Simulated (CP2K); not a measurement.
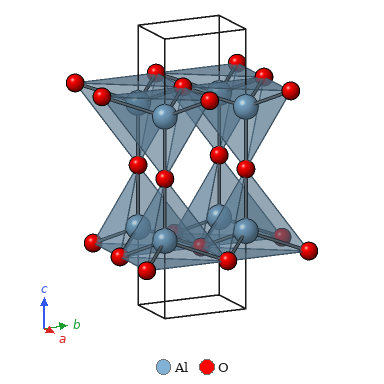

System: Al₂O₃, space group P-3m1 (No. 164). The picture shows the conventional cell.

Structure:
```
CELL_PARAMETERS angstrom
3.01748 0.00000 0.00000
-1.50874 2.61322 0.00000
0.00000 0.00000 7.57464
ATOMIC_POSITIONS crystal
Al 0.00000 0.00000 0.72205
Al 0.00000 0.00000 0.27795
O 0.00000 0.00000 0.50000
O 0.66667 0.33333 0.80055
O 0.33333 0.66667 0.19945
```

Computed with CP2K 2026.2: DFT in Gaussian orbitals with a plane-wave density, no spin polarisation; energies at scaled volumes of the given cell, shape and fractions fixed, counted from the fit's minimum, third-order Birch-Murnaghan fit. Level: PBEsol.

- k mesh: 10×10×4
- occupations: Gaussian
- smearing width: 0.05 eV
- potentials: GTH PBE with UZH TZVP basis
- density cutoff: 8163 eV
- program settings: ngrids 5, basis sets Al TZVP-MOLOPT-PBE-GTH-q3, basis sets O TZVP-MOLOPT-PBE-GTH-q6, cutoff ry 600 Ry, rel cutoff ry 60 Ry

Predict the energy and pressure against volume. The volume takes the values 11.23, 11.47, 11.71, 11.95, 12.18, 12.42, 12.66 Å³/atom.

A third-order Birch–Murnaghan fit gives V0 = 11.77 Å³/atom, B0 = 162 GPa and B′ = 4.0. The energy is 13.46 meV/atom at volume 11.23 Å³/atom and 30.32 meV/atom at 12.66 Å³/atom; the lowest computed point is at volume 11.71 Å³/atom (0.16 meV/atom), in a single well. The pressure falls from 8.32 GPa at volume 11.23 Å³/atom to −10.23 GPa at 12.66 Å³/atom, and changes sign near 11.77 Å³/atom.

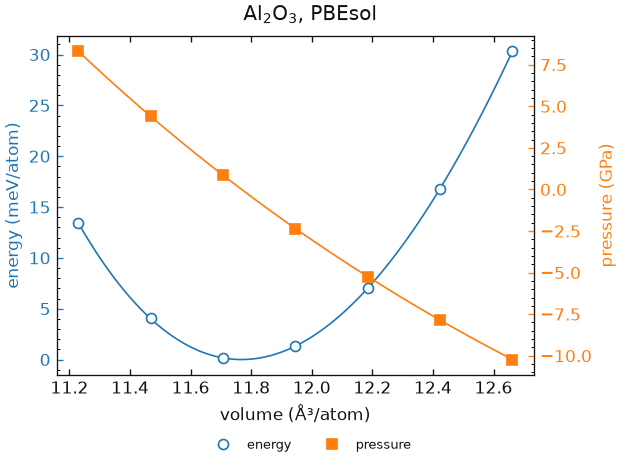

Caveats: shape and atomic fractions are frozen while scaling, which makes layered, chain and framework solids too stiff.

The PBEsol equation of state behind this (5 atoms in its input) needed 11 min (wall time) on one thread of Arm Neoverse V1. The host was shared with other jobs.
